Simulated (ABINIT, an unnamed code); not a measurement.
# Lattice dynamics of H (I4/mmm) in two programs, part 4 of 5

Aim: the phonon dispersion of H (I4/mmm), checked by a second program.

ABINIT 10.8.3; DFT LDA, scalar-relativistic, plane waves, PseudoDojo norm-conserving pseudopotentials.

So far, highest frequency (cm⁻¹): step 8 (dispersion) 4133. The relaxed cell has a = 2.820, c = 3.855 Å (conventional setting).

## Step 10: Zone-centre analysis

anaddb reads the merged derivatives and imposes the acoustic sum rule.

File anaddb.abi:

```
ddb_filepath "gamma_DDB"
output_file "anaddb.abo"
outdata_prefix "anaddb"
asr 1
chneut 1
enunit 2
eivec 1
nph1l 1
qph1l 0.0 0.0 0.0 1.0
dieflag 1
nph2l 3
qph2l 
    1.0 0.0 0.0 0.0
    0.0 0.0 1.0 0.0
    1.0 1.0 1.0 0.0
```

File mrgddb.in:

```
gamma_DDB
merged
2
dfpt_gammao_DS2_DDB
gso_DDB
```

Command:

```sh
> mrgddb < mrgddb.in > mrgddb.log
> OMP_NUM_THREADS=1 anaddb anaddb.abi > anaddb.log
```

anaddb.abo, the main output file:

```text
[banners, grids, parts of the stress and lines that vanish by symmetry left out]
-outvars_anaddb: echo values of input variables ----------------------

 Flags :
[...]
Dielectric Tensor and Effective Charges
[...]
Effective charge tensors after
[...]
Phonon wavevector (reduced coordinates) :  0.00000  0.00000  0.00000
 Phonon energies in Hartree :
[...]
Phonon energies in meV     :
-  0.000000E+00  0.000000E+00  0.000000E+00  2.690049E+01  2.690049E+01
-  5.052810E+02
 Phonon frequencies in cm-1    :
-  0.000000E+00  0.000000E+00  0.000000E+00  2.169671E+02  2.169671E+02
-  4.075366E+03
 Phonon frequencies in Thz     :
-  0.000000E+00  0.000000E+00  0.000000E+00  6.504509E+00  6.504509E+00
-  1.221764E+02
 Phonon energies in Kelvin  :
-  0.000000E+00  0.000000E+00  0.000000E+00  3.121672E+02  3.121672E+02
-  5.863543E+03
[...]
-  1  0.00000000E+00  0.00000000E+00  1.64963405E-02
-     0.00000000E+00  0.00000000E+00  0.00000000E+00
-  2  0.00000000E+00  0.00000000E+00  1.64963405E-02
-     0.00000000E+00  0.00000000E+00  0.00000000E+00
[...]
-  1  0.00000000E+00 -1.64963405E-02  0.00000000E+00
-     0.00000000E+00  0.00000000E+00  0.00000000E+00
-  2  0.00000000E+00 -1.64963405E-02  0.00000000E+00
-     0.00000000E+00  0.00000000E+00  0.00000000E+00
[...]
-  1  1.64963405E-02  0.00000000E+00  0.00000000E+00
-     0.00000000E+00  0.00000000E+00  0.00000000E+00
-  2  1.64963405E-02  0.00000000E+00  0.00000000E+00
-     0.00000000E+00  0.00000000E+00  0.00000000E+00
[...]
-  1  3.75687208E-05 -1.64962977E-02  0.00000000E+00
-     0.00000000E+00  0.00000000E+00  0.00000000E+00
-  2 -3.75687208E-05  1.64962977E-02  0.00000000E+00
-     0.00000000E+00  0.00000000E+00  0.00000000E+00
[...]
-  1  1.64962977E-02  3.75687208E-05  0.00000000E+00
-     0.00000000E+00  0.00000000E+00  0.00000000E+00
-  2 -1.64962977E-02 -3.75687208E-05  0.00000000E+00
-     0.00000000E+00  0.00000000E+00  0.00000000E+00
[...]
-     1          0.000000     0.000000     0.000000     0.000000
-     2          0.000000     0.000000     0.000000     0.000000
-     3          0.000000     0.000000     0.000000     0.000000
-     4          0.000000     0.000000     0.000000     0.000000
-     5          0.000000     0.000000     0.000000     0.000000
[...]
-   1     Real    0.0000E+00  0.0000E+00  0.0000E+00  0.0000E+00  0.0000E+00  0.0000E+00  0.0000E+00
[...]
-   2     Real    0.0000E+00  0.0000E+00  0.0000E+00  0.0000E+00  0.0000E+00  0.0000E+00  0.0000E+00
[...]
-   3     Real    0.0000E+00  0.0000E+00  0.0000E+00  0.0000E+00  0.0000E+00  0.0000E+00  0.0000E+00
[...]
-   4     Real    0.0000E+00  0.0000E+00  0.0000E+00  0.0000E+00  0.0000E+00  0.0000E+00  0.0000E+00
[...]
-   5     Real    0.0000E+00  0.0000E+00  0.0000E+00  0.0000E+00  0.0000E+00  0.0000E+00  0.0000E+00
[...]
Phonon at Gamma, with non-analyticity in the
[...]
Phonon energies in Hartree :
[...]
Phonon energies in meV     :
-  0.000000E+00  0.000000E+00  0.000000E+00  2.690049E+01  2.690049E+01
-  5.052810E+02
 Phonon frequencies in cm-1    :
-  0.000000E+00  0.000000E+00  0.000000E+00  2.169671E+02  2.169671E+02
-  4.075366E+03
 Phonon frequencies in Thz     :
-  0.000000E+00  0.000000E+00  0.000000E+00  6.504509E+00  6.504509E+00
-  1.221764E+02
 Phonon energies in Kelvin  :
-  0.000000E+00  0.000000E+00  0.000000E+00  3.121672E+02  3.121672E+02
-  5.863543E+03
[...]
-  1  0.00000000E+00  0.00000000E+00  1.64963405E-02
-     0.00000000E+00  0.00000000E+00  0.00000000E+00
-  2  0.00000000E+00  0.00000000E+00  1.64963405E-02
-     0.00000000E+00  0.00000000E+00  0.00000000E+00
[...]
-  1  0.00000000E+00 -1.64963405E-02  0.00000000E+00
-     0.00000000E+00  0.00000000E+00  0.00000000E+00
-  2  0.00000000E+00 -1.64963405E-02  0.00000000E+00
-     0.00000000E+00  0.00000000E+00  0.00000000E+00
[...]
Phonon at Gamma, with non-analyticity in the
[...]
Phonon energies in Hartree :
[...]
Phonon energies in meV     :
-  0.000000E+00  0.000000E+00  0.000000E+00  2.690049E+01  2.690049E+01
-  5.052810E+02
 Phonon frequencies in cm-1    :
-  0.000000E+00  0.000000E+00  0.000000E+00  2.169671E+02  2.169671E+02
-  4.075366E+03
 Phonon frequencies in Thz     :
-  0.000000E+00  0.000000E+00  0.000000E+00  6.504509E+00  6.504509E+00
-  1.221764E+02
 Phonon energies in Kelvin  :
-  0.000000E+00  0.000000E+00  0.000000E+00  3.121672E+02  3.121672E+02
-  5.863543E+03
[...]
Phonon at Gamma, with non-analyticity in the
[...]
Phonon energies in Hartree :
[...]
Phonon energies in meV     :
-  0.000000E+00  0.000000E+00  0.000000E+00  2.690049E+01  2.690049E+01
-  5.052810E+02
 Phonon frequencies in cm-1    :
-  0.000000E+00  0.000000E+00  0.000000E+00  2.169671E+02  2.169671E+02
-  4.075366E+03
 Phonon frequencies in Thz     :
-  0.000000E+00  0.000000E+00  0.000000E+00  6.504509E+00  6.504509E+00
-  1.221764E+02
 Phonon energies in Kelvin  :
-  0.000000E+00  0.000000E+00  0.000000E+00  3.121672E+02  3.121672E+02
-  5.863543E+03
[...]
-  1  0.00000000E+00 -1.64963405E-02  0.00000000E+00
-     0.00000000E+00  0.00000000E+00  0.00000000E+00
-  2  0.00000000E+00 -1.64963405E-02  0.00000000E+00
-     0.00000000E+00  0.00000000E+00  0.00000000E+00
[...]
-  1  1.64963405E-02  0.00000000E+00  0.00000000E+00
-     0.00000000E+00  0.00000000E+00  0.00000000E+00
-  2  1.64963405E-02  0.00000000E+00  0.00000000E+00
-     0.00000000E+00  0.00000000E+00  0.00000000E+00
[...]
-  1  3.75687208E-05 -1.64962977E-02  0.00000000E+00
-     0.00000000E+00  0.00000000E+00  0.00000000E+00
-  2 -3.75687208E-05  1.64962977E-02  0.00000000E+00
-     0.00000000E+00  0.00000000E+00  0.00000000E+00
[...]
-  1  1.64962977E-02  3.75687208E-05  0.00000000E+00
-     0.00000000E+00  0.00000000E+00  0.00000000E+00
-  2 -1.64962977E-02 -3.75687208E-05  0.00000000E+00
-     0.00000000E+00  0.00000000E+00  0.00000000E+00
[...]
Direction                     Dielectric constant
[...]
0.00000   0.00000   1.00000      2.27975753
   1.00000   1.00000   1.00000      2.00848275
-
```

Hardware: 1 thread of Arm Neoverse V2, shared host.

No LO-TO term; unit eigenvectors of the mass-weighted matrix, from anaddb's displacements. Modes at Γ:

```tsv
mode	frequency (cm⁻¹)
1	0.0
2	0.0
3	0.0
4	217.0
5	217.0
6	4075.4
```

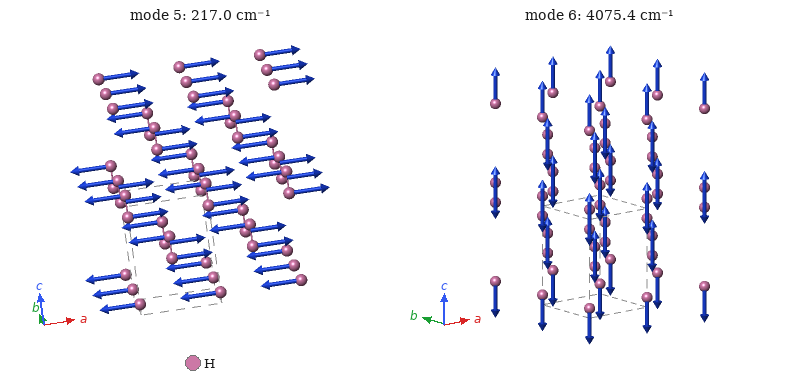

Displacement patterns of modes 5 and 6 at Γ; arrows are exaggerated. Bonds to atoms that aren't drawn are left out. 2×2×2 conventional cells are drawn. Some periodic images of atoms are drawn too.

[end of part 4 of 5]

[Host names and launcher messages were left out of these logs when they were recorded.]

[Logs are printed without paths, hosts, clocks, repeated set-up lines and the standing remarks that a program may print on its own settings, such as how far it seeks lower states.]

[Hosts, paths, dates, database ids (printed as entryN), source tags and the programs' standing remarks are cut or masked in the printed files.]
